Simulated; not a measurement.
# Predicting a coupling of Fe from a short series in isotropic strain

How does one exchange coupling of Fe follow strain? One row of the series is withheld as a test of the fit.

Method: PBEsol; plane-wave spin-polarised DFT, collinear, PAW, exchange couplings from one run's states; PAW set soft_1.

The database entry behind the starting cell differs from later determinations by our own check (an axis about 0.7 % long against later determinations), so it need not match the best structure at ambient conditions.

## (1) Set-up

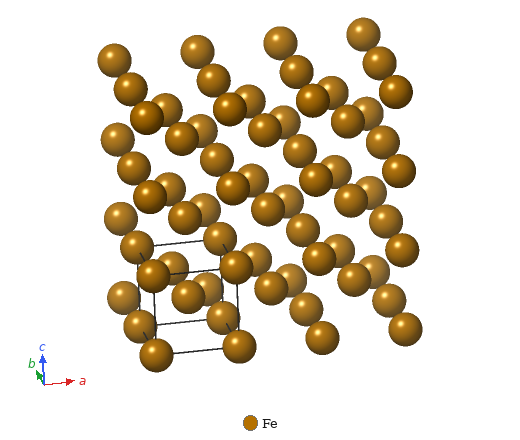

The cell as given, slightly off an axis (iron orange). 3×2×3 cells are drawn. This picture shows the conventional cell, with its axes. Some periodic images of atoms are drawn too.

## (2) The reference run

File input.yaml:

```yaml
crystal:
  lattice:
    - [-1.443, 1.443, 1.443]
    - [1.443, -1.443, 1.443]
    - [1.443, 1.443, -1.443]
  atoms:
    - { symbol: Fe, position: [0.0, 0.0, 0.0], spin: 2.3 }
magnetization:
  spin_polarized: true
kpoints:
  mp_grid: { grid: [20, 20, 20] }
  band_path:
    path:
      - [0.0, 0.0, 0.0]
      - [0.5, -0.5, 0.5]
      - [0.0, 0.0, 0.5]
      - [0.0, 0.0, 0.0]
      - [0.25, 0.25, 0.25]
      - [0.5, -0.5, 0.5]
      - [0.25, 0.25, 0.25]
    npoints: 11
hamiltonian:
  xc: pbesol
  pseudopotentials: { kind: paw, paw: { folder: soft_1 }, xc_functional: pbe }
scf:
  occupations: { method: fermi_dirac, width: 0.1 }
  lower_state_search: "off"
output:
  write_bands: true
  eigenstates:
    nscf_kmesh: { grid: [20, 20, 20] }
    top_band: c16
    exchange_couplings: { magnetic: [{ species: Fe }] }
checkpoint:
  read: ground.run
```

On the command line:

```bash
$ dft run input.yaml --threads 4 --pin off --max-ram 8192MiB --backend cpu --events-out ev --progress --plain --runs-dir out
```

Numbers of over 12 decimals in the logs are rounded to 6 here.

The log of the run:

```text
[...]
k-point 0 ↑: bands = [... 4 lower, 8.7426, 14.7908, 14.7908, 14.7908, 15.9620, 15.9620, 40.8067, 40.8067, ... 2 higher]
  k-point 1 ↑: bands = [... 4 lower, 8.8423, 14.7644, 14.7891, 14.8428, 15.9352, 15.9641, 40.1636, 40.6770, ... 2 higher]
  k-point 2 ↑: bands = [... 4 lower, 9.1368, 14.6883, 14.7778, 14.9959, 15.8690, 15.9707, 38.5891, 40.2036, ... 2 higher]
  k-point 255 ↓: bands = [... 4 lower, 14.2856, 14.2856, 19.3640, 19.3640, 19.3640, 26.7057, 26.7057, 26.7057, ... 2 higher]
[key lines of the parts left out:]
SCF converged after 2 iterations
Magnetization: 2.2725 μB (9.1363 up, 6.8637 down)
Free energy (F): -4448.793508 eV
Fermi energy:    17.011922 eV
```

Elapsed: 3.2 min, on 4 threads of Arm Neoverse V1, shared host; peak memory 0.88 GiB; 13 min of CPU time.

The state is ferromagnetic, the couplings are taken by the formula for constrained moments, and E = −Σ J_ij e_i·e_j over ordered pairs of unit vectors. The series follows the Fe–Fe pairs at 2.89 Å that are the strongest in this run. The other runs scale the cell and the atoms with it by 1 + ε, without relaxing, and converge the same order anew.

## (3) The series

| strain ε (%) | J (meV) | mean-field temperature (K) | largest moment (μB) | cheapest rotation on the mesh | gap |
| --- | --- | --- | --- | --- | --- |
| -4 | 5.649 | 1189 | 2.08 | not negative | none |
| -2 | 9.309 | 1073 | 2.19 | not negative | none |
| -1 | 11.04 | 999 | 2.25 | not negative | none |
| 0 | 12.78 | 902 | 2.32 | not negative | none |
| +1 | 14.85 | 810 | 2.40 | not negative | none |
| +2 | ? | ? | ? | ? | ? |
| +4 | 16.95 | 1118 | 2.67 | not negative | none |

The cheapest rotation is the lowest energy of a small turn of the moments; a negative one marks a state that is not the lowest by its couplings. Wanted: J at strain ε = +2 %.

## (4) The fit

J is a net of several terms, and no law is assured; as a first guess try a power of the distance, |J| ∝ d^(−n), a straight line of ln|J| against ln(1 + ε): ln|J| = a + b ln(1 + ε), with n = −b.

| x = ln(1 + ε) | y = ln\|J\| | x − x̄ | y − ȳ | fit |
| --- | --- | --- | --- | --- |
| -0.04082 | 1.731 | -0.0372 | -0.675 | 1.902 |
| -0.02020 | 2.231 | -0.0166 | -0.176 | 2.182 |
| -0.01005 | 2.402 | -0.00640 | -0.00516 | 2.320 |
| 0 | 2.548 | 0.00365 | 0.141 | 2.456 |
| 0.009950 | 2.698 | 0.0136 | 0.291 | 2.591 |
| 0.03922 | 2.830 | 0.0429 | 0.424 | 2.989 |

With x̄ = -0.003651 and ȳ = 2.407, least squares gives b = Σ(x − x̄)(y − ȳ)/Σ(x − x̄)² = 13.58 and a = ȳ − b x̄ = 2.456. At x = 0.01980 the line gives y = 2.725, so J = 15.3 meV.

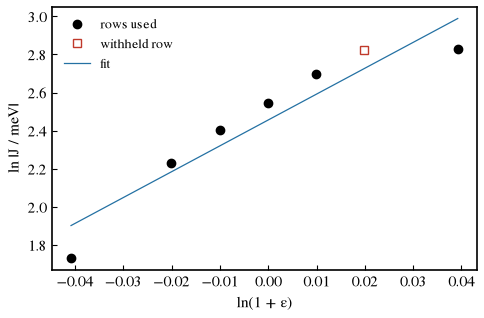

The straight-line fit, with the withheld run beside it.

## (5) Outcome

| Item | Value |
| --- | --- |
| J predicted by the fit | 15.3 meV |
| J of the withheld run | 16.8 meV |
| mean-field temperature of the withheld run | 821 K |
| largest moment of the withheld run | 2.51 μB |
| its cheapest rotation and gap | not negative, none |

What this shows: The fit predicts 15.3 meV, and the withheld run gave 16.8 meV: a miss of 9.3 %. The line holds the rows used within 19 % of J, so the simple law is only rough over this range. No exponent is read from so poor a fit. At -4, -2 and -1 another pair is stronger than the one followed.

What this leaves open: Computed site moments are counted inside spheres whose size follows the cell. Atoms were strained with the cell and not relaxed. Temperatures are mean-field values for classical spins, which lie above the model's own transition. Against total energies, these couplings put the other orders at 142 meV («antiferro q=(0,0,1/2) +−», self-consistent 208) and 92 meV («antiferro q=(1/2,1/2,1/2) +−», self-consistent 427) a magnetic atom above «ferro +» (free energies at a smearing of 0.1 eV; pairs out to 10.3 Å, the last 1 Å of which moves the sums by up to 13 meV; q in fractions of the reciprocal vectors of the smallest cell). The cell is a database entry; whether it is the phase that this substance takes at low temperature was not checked, so the results belong to this structure alone. Left out of this account: 1 Monte Carlo run that failed a check (kept pairs that miss the full mean field or do not join the spins in all directions, a cold end out of equilibrium, or a doubtful anisotropy). The program's own search for lower states was off in the run that this rests on.

[Logs and program files are shortened in this print: banners, set-up blocks, solver, clock and traceback lines can be left out without a mark of their own.]

[Logs are printed without paths, hosts, clocks, repeated set-up lines and the standing remarks that a program may print on its own settings, such as how far it seeks lower states.]

[Hosts, paths, dates, database ids (printed as entryN), source tags and the programs' standing remarks are cut or masked in the printed files.]

[Where a cell is said to come from a database of computed structures, the database is the Materials Project.]
